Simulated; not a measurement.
# Magnetic order in a calculation of K₂NiF₄

K₂NiF₄ in the tetragonal space group I4/mmm. Collinear spins, PBEsol+U. Red arrows stand for moments up, blue ones for moments down; the arrows' direction in space is only a way to draw them. Other atoms are drawn small. Thin lines mark a cell that repeats in the calculation.

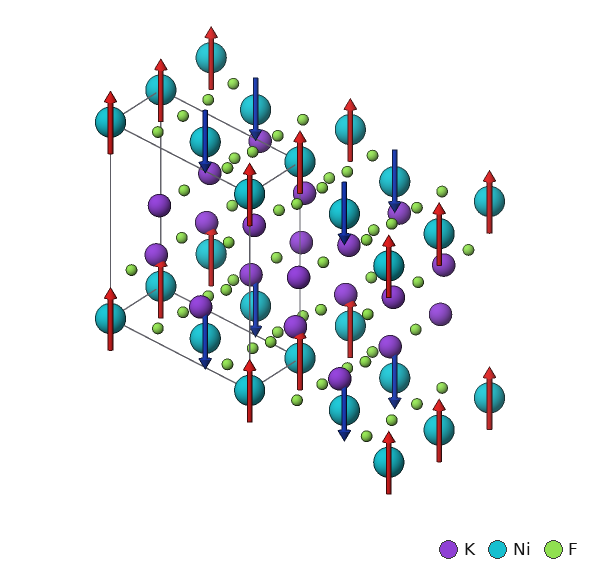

The Ni atoms carry 1.71 μB each, as the program attributes them to the atoms. Counted once each, as many moments point up as down, so the order is antiferromagnetic; the picture shows some atoms more than once. Seen from any one Ni atom, all four Ni at 4.01 Å are antiparallel; all four Ni at 5.67 Å are parallel. One run doesn't tell whether another order has a lower energy.

Cost of the run (SCF, PBEsol+U, spin-polarised, K2NiF4, 14 atoms, k-mesh 12×12×6, cutoff 420 eV): 36 s of wall time on 8 threads of Intel Xeon at 2.70GHz, shared host.
